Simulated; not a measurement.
# TiO2: band edges, effective masses and transport

How do electrons and holes move in TiO2? Find the band edges, their curvature and the transport coefficients against doping.

Calculated with an electronic-structure code; DFT PBEsol, scalar-relativistic, plane waves, PAW; PAW set soft_1.

**1. Set-up**

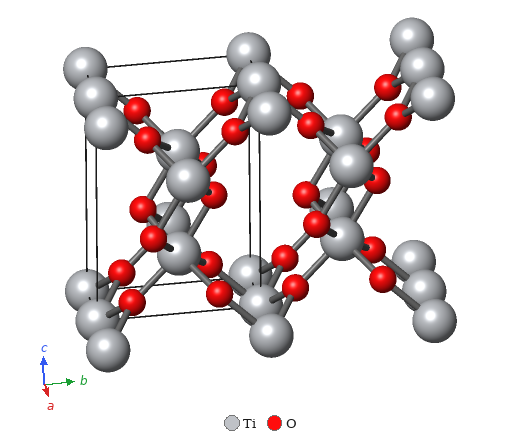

The starting structure, seen slightly off an axis (titanium light grey, oxygen red). 2×2×1 cells are drawn. Bonds to atoms that aren't drawn are left out. Some periodic images of atoms are drawn too.

Structure file:

```cif
data_structure
_symmetry_space_group_name_H-M 'P 1'
_symmetry_Int_Tables_number 1
_cell_length_a 2.9683
_cell_length_b 4.7076
_cell_length_c 7.2412
_cell_angle_alpha 88.082
_cell_angle_beta 78.178
_cell_angle_gamma 89.997
_cell_volume 98.98
loop_
_atom_site_label
_atom_site_type_symbol
_atom_site_fract_x
_atom_site_fract_y
_atom_site_fract_z
_atom_site_occupancy
Ti1 Ti 0.66171 0.52047 0.68450 1
Ti2 Ti 0.34464 0.48026 0.31696 1
Ti3 Ti 0.00337 0.00039 0.00070 1
O4 O 0.56803 0.81530 0.87283 1
O5 O 0.22941 0.70301 0.54951 1
O6 O 0.90650 0.69184 0.19517 1
O7 O 0.10124 0.30895 0.80624 1
O8 O 0.77793 0.29773 0.45188 1
O9 O 0.44004 0.18544 0.12854 1
```

**2. A first look on a coarse mesh**

A coarse mesh with broad smearing shows cheaply whether there is a gap and how far the cell is from rest. The later settings follow from it.

Contents of input.yaml:

```yaml
crystal:
  lattice:
    - [2.9682645463, 0.0, 0.0]
    - [0.0002080834, 4.7076067549, 0.0]
    - [1.4835696211, 0.242353462, 7.0834647979]
  atoms:
    - { symbol: Ti, position: [0.66170814, 0.52047436, 0.68449636] }
    - { symbol: Ti, position: [0.34464021, 0.48025965, 0.31695987] }
    - { symbol: Ti, position: [0.00337187, 0.00038881, 0.00070319] }
    - { symbol: O, position: [0.56802567, 0.81530006, 0.87282718] }
    - { symbol: O, position: [0.22940715, 0.70300728, 0.54951473] }
    - { symbol: O, position: [0.90649721, 0.69183699, 0.19517157] }
    - { symbol: O, position: [0.10123624, 0.30895342, 0.80624322] }
    - { symbol: O, position: [0.77792634, 0.29772875, 0.45187807] }
    - { symbol: O, position: [0.44003816, 0.18543769, 0.1285388] }
kpoints:
  mp_grid: { grid: [6, 4, 6] }
hamiltonian:
  xc: pbesol
  pseudopotentials: { kind: paw, paw: { folder: soft_1 }, xc_functional: pbe }
scf:
  occupations: { method: gaussian, width: 0.1 }
output:
  forces: true
  stress: true
  eigenvalues: true
basis:
  ecutwfc: 600.0
```

On the command line:

```console
$ dft run input.yaml --threads 4 --pin off --max-ram 16384MiB --backend cpu --events-out ev --progress --plain --runs-dir out
```

Numbers of over 12 decimals in the logs are rounded to 6 here.

Log:

```text
Engine: dft, aarch64-unknown-linux-gnu
Pseudopotentials: kind: paw
Pseudopotential: Ti, paw, valence charge 12, recommended cutoff 420 eV (normal), soft_1/Ti.paw
Pseudopotential: O, paw, valence charge 6, recommended cutoff 420 eV (normal), soft_1/O.paw
Functional definition: PBEsol
  exchange = pbesol_x
  correlation = pbesol_c
Crystal: 9 atoms, lattice volume = 98.980 Å³
Basis set: ecut = 600 eV, 3291 PW (Γ), exchange–correlation on 48×80×120 points (8 copies of the dense FFT grid, shifted against one another)
Bands: 45, of which v1, the nominal top of the filled ones, is band 36 counted from 1 (35 counted from 0)
Symmetry: 1 space group operations
Space group: P1 (ITA 1), of the structure as read, at distance tolerance 4.6e-5 Å
k-points: 76 of 144 (time reversal used)
Non-local potential: Ti, projectors of the file, l = 0: 3, l = 1: 2, l = 2: 3, l = 3: 1
Non-local potential: O, projectors of the file, l = 0: 2, l = 1: 2, l = 2: 1
PAW form: soft (Blöchl's): semilocal exchange-correlation on the pseudo side does not see the compensation charge
PAW frozen core: Ti, regenerated for the run's functional, and the local potential with it (the file was generated under x = pbe(κ = 0.804, μ = 0.219515), c = pbe(β = 0.066725))
PAW frozen core: O, regenerated for the run's functional, and the local potential with it (the file was generated under x = pbe(κ = 0.804, μ = 0.219515), c = pbe(β = 0.066725))
PAW one-centre angular grid: Ti, 590 points (default); XC on 64 Gauss nodes
PAW one-centre angular grid: O, 110 points (default); XC on 64 Gauss nodes
Initial density: superposition of atomic densities (chi_scale 0.1, normalization cell, long waves kept (reshape's long-wave potential 0.06 eV rms))
Initial wavefunctions: pseudopotential atomic-orbital guess
Functional: x = pbesol(κ = 0.804, μ = 0.123457), c = pbesol(β = 0.046)
SCF iter   1: F=—  HF=-10799.708084 eV  |F-HF|=—  |Δ(HF+E_count)|=         —  Δρ=5.24e-2  dr2=3.11e0  ethr=3.10e-3  ⟨swp⟩=5.1  Hψ=12025  notcnv=0
preconditioner: auto → Resta (q_TF=auto, 2.587 Å⁻¹)  ε∞=8.5  [insulator: Δε(μ)=2.228 eV  Ē_g=9.468 eV  σ=0.100 eV  W_gap=1.00  n_scr=30 (ndim 8)  ℏωp=25.9 eV  f_vac=0.000  D(μ)=0.00/eV (n_scr^D=0)  ε∞_Penn≈8.5]
SCF iter   2: F=—  HF=-10799.415157 eV  |F-HF|=—  |Δ(HF+E_count)|=   2.93e-1  Δρ=3.15e-2  dr2=1.21e0  ethr=3.10e-3  ⟨swp⟩=2.0  Hψ=4594  notcnv=0  defer=156
SCF iter   3: F=—  HF=-10799.203365 eV  |F-HF|=—  |Δ(HF+E_count)|=   2.12e-1  Δρ=6.32e-3  dr2=5.95e-2  ethr=1.68e-3  ⟨swp⟩=2.2  Hψ=5632  notcnv=0  defer=156
SCF iter   4: F=—  HF=-10799.209677 eV  |F-HF|=—  |Δ(HF+E_count)|=   6.31e-3  Δρ=2.11e-3  dr2=8.27e-3  ethr=8.26e-5  ⟨swp⟩=2.4  Hψ=4569  notcnv=0  defer=155
SCF iter   5: F=—  HF=-10799.213079 eV  |F-HF|=—  |Δ(HF+E_count)|=   3.40e-3  Δρ=9.14e-4  dr2=1.36e-3  ethr=1.15e-5  ⟨swp⟩=2.0  Hψ=4917  notcnv=0  defer=79
automatic band count: iteration 5 solves 44 bands in place of 45: the levels show a gap, and the empty bands left out lie too high to hold charge; the band table lists the bands solved (type scf.n_extra_bands for more)
SCF iter   6: F=—  HF=-10799.213621 eV  |F-HF|=—  |Δ(HF+E_count)|=   5.42e-4  Δρ=2.70e-4  dr2=8.24e-5  ethr=1.89e-6  ⟨swp⟩=2.0  Hψ=4635  notcnv=0  defer=79
SCF iter   7: F=—  HF=-10799.213635 eV  |F-HF|=—  |Δ(HF+E_count)|=   1.31e-5  Δρ=7.26e-5  dr2=1.23e-5  ethr=1.15e-7  ⟨swp⟩=2.0  Hψ=5130  notcnv=0  defer=79
SCF iter   8: F=—  HF=-10799.213637 eV  |F-HF|=—  |Δ(HF+E_count)|=   2.54e-6  Δρ=2.45e-5  dr2=7.12e-7  ethr=1.70e-8  ⟨swp⟩=2.0  Hψ=4625  notcnv=0  defer=79
SCF iter   9: F=—  HF=-10799.213637 eV  |F-HF|=—  |Δ(HF+E_count)|=   1.20e-7  Δρ=9.47e-6  dr2=1.21e-7  ethr=1.39e-10  ⟨swp⟩=10.1  Hψ=14776  notcnv=0
SCF iter  10: F=-10799.213637 eV  HF=-10799.213637 eV  |F-HF|=1.19e-9  |Δ(HF+E_count)|=   3.83e-8  Δρ=3.29e-6  dr2=9.06e-9  ethr=1.39e-10  ⟨swp⟩=4.0  Hψ=10648  notcnv=0
SCF 1 converged in 10 iterations: F = -10799.213637 eV  dr2 = 9.06e-9
  greatest PAW one-centre occupation: 0.999 electrons in one spin orbital (limit 2), on the Ti atom at site 2 (counted from 0), in its partial waves of l = 0
SCF converged after 10 iterations
Free energy (F): -10799.213637 eV
Harris-Foulkes:  -10799.213637 eV  (|F-HF|=1.19e-9)
Internal energy: -10799.213637 eV  (E = F + TS)
E sigma→0 (E₀):  -10799.213637 eV
Fermi energy:    8.880367 eV
--- Per-component energies (eV) ---
  E_band       = -660.891142
  E_kinetic    = 1841.599728
  E_local      = -5367.351356  (includes V_loc(G=0)·N_el)
  E_nonlocal   = 490.741046
  E_hartree    = 2061.130966
  E_xc         = -771.259074
  E_vxc        = -981.034544  (∫ρ·V_xc dr)
  E_paw        = -3985.057858  (= ΣΔE_a)
  E_vpaw       = -767.110139  (= ΣTr[D̂ρ^β])
  E_aug_tail   = 0.001124  (compensation charges beyond the density's cutoff)
  E_ewald      = -5069.648093
  E_core_change = 0.629881  (= ΣΔE_core)
  E_smearing   = -0.000000  (= −TS)
  E_closure    = 0.000000  (closes the sum)
  Σ components = -10799.213637   (vs F -10799.213637, Δ=0.00e0)
--- Forces (eV/Å), atoms counted from 1 ---
  atom   1  Ti     0.00076800    -0.00519640    -0.17951827
  atom   2  Ti     0.00273940     0.00860205     0.17590032
  atom   3  Ti    -0.00062870    -0.00180725     0.00211325
  atom   4  O     -0.00432749     0.04898386     0.02450455
  atom   5  O     -0.00383838    -0.17849553     0.04224800
  atom   6  O      0.00047459    -0.00375697     0.02305698
  atom   7  O     -0.00224586     0.00218376    -0.02353260
  atom   8  O      0.00795968     0.17747201    -0.04104396
  atom   9  O     -0.00090096    -0.04798485    -0.02372836
  max |Σ_I F_I| component: 6.68e-7 eV/Å
--- Stress (GPa, compression-positive) ---
       -4.029604      -0.017250       0.007574
       -0.017250      -1.585887      -0.213097
        0.007574      -0.213097      -2.786416
  P = ⅓ Tr σ = -2.8006 GPa (-28.006 kbar)
--- Band table (eV; the first three rows and the last of 76) ---
  k-point 0: bands = [... 32 lower, 7.3147, 7.4020, 7.4886, 7.7007, 9.9987, 10.4037, 10.5316, 10.6740, ... 4 higher]
  k-point 1: bands = [... 32 lower, 7.2239, 7.2337, 7.3558, 7.7589, 10.0439, 10.4845, 10.5270, 10.5880, ... 4 higher]
  k-point 2: bands = [... 32 lower, 7.0292, 7.0329, 7.3070, 7.7259, 10.1140, 10.4449, 10.5431, 10.6741, ... 4 higher]
  k-point 75: bands = [... 32 lower, 6.4569, 7.0013, 7.0817, 7.1854, 10.1526, 10.2932, 10.7327, 11.1278, ... 4 higher]
```

Wall time 13 s (4 threads of Arm Neoverse V2, shared host); peak memory 0.69 GiB; 48 s of CPU time.

Reading the cycles: dr2 is the Hartree energy of the density residual (eV), the measure of convergence; HF is the Harris–Foulkes estimate of the energy, which meets the free energy F at convergence.

A gap read on the k-mesh alone can miss the band edges.

Numbers from this step:

* free energy: -10799.2136 eV
* pressure: -2.801 GPa
* energy per atom: -1199.9126 eV
* volume per atom: 11.00 Å³/atom
* VBM k: 0, 0, 0.1667
* CBM k: 0, 0, 0
* gap on the ground-state mesh: 2.240 eV
* direct gap on the ground-state mesh: 2.285 eV

Force by atom:

```tsv
atom	x (eV/Å)	y (eV/Å)	z (eV/Å)	size
Ti1	0.001	-0.005	-0.180	0.180
Ti2	0.003	0.009	0.176	0.176
Ti3	-0.001	-0.002	0.002	0.003
O4	-0.004	0.049	0.025	0.055
O5	-0.004	-0.178	0.042	0.183
O6	0.000	-0.004	0.023	0.023
O7	-0.002	0.002	-0.024	0.024
O8	0.008	0.177	-0.041	0.182
O9	-0.001	-0.048	-0.024	0.054
```

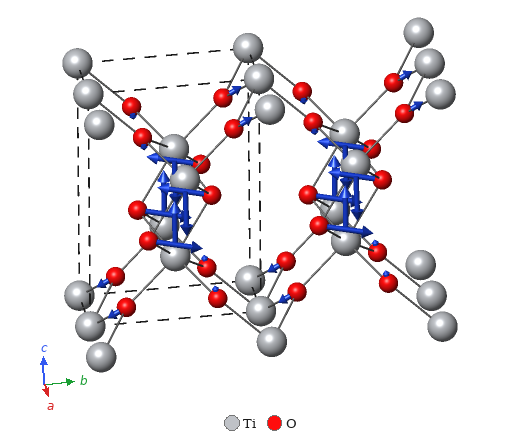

Force as arrows, the longest 0.183 eV/Å. Bonds to atoms that aren't drawn are left out. 2×2×1 cells are drawn. Some periodic images of atoms are drawn too.

The cell starts stretched (-2.8 GPa), and the mesh shows a gap of 2.24 eV.

[end of part 1 of 3]

[Launcher and loader lines and one remark on files are left out of these logs.]

[Logs are printed without paths, hosts, clocks, repeated set-up lines and the standing remarks that a program may print on its own settings, such as how far it seeks lower states.]

[Hosts, paths, dates, database ids (printed as entryN), source tags and the programs' standing remarks are cut or masked in the printed files.]
